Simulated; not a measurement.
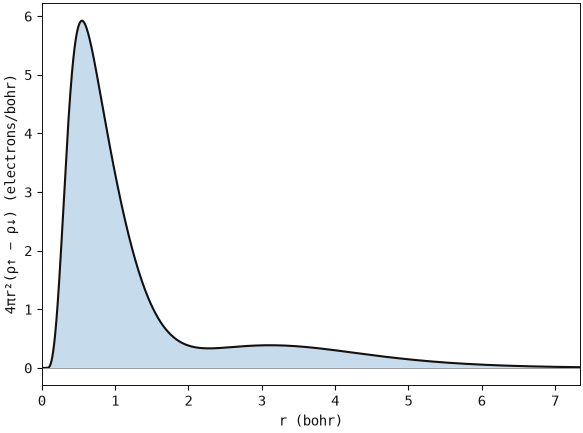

The Tb⁺ ion; electrons: [Xe] 4f9 6s1 (high spin). The calculation used the in-house radial solver at this level: scalar-relativistic Kohn-Sham, PBEsol, spin-polarised, spherical densities, point nucleus.

```
Z 65
configuration [Xe] 4f9 6s1
relativity scalar-relativistic
functional pbe_sol,pbe_sol
spin polarised
nucleus point
c 137.035999084
```

The plot shows the radial spin density.

Q: Read the plot.

Answer: The curve integrates to 6 unpaired electrons, held by 4f (+5) and 6s (+1). Its largest value, 5.92 electrons/bohr, lies near r = 0.55 bohr. Regions of the opposite sign are negligible.

The run behind this took 0.51 s of wall time on one thread (processor not recorded).
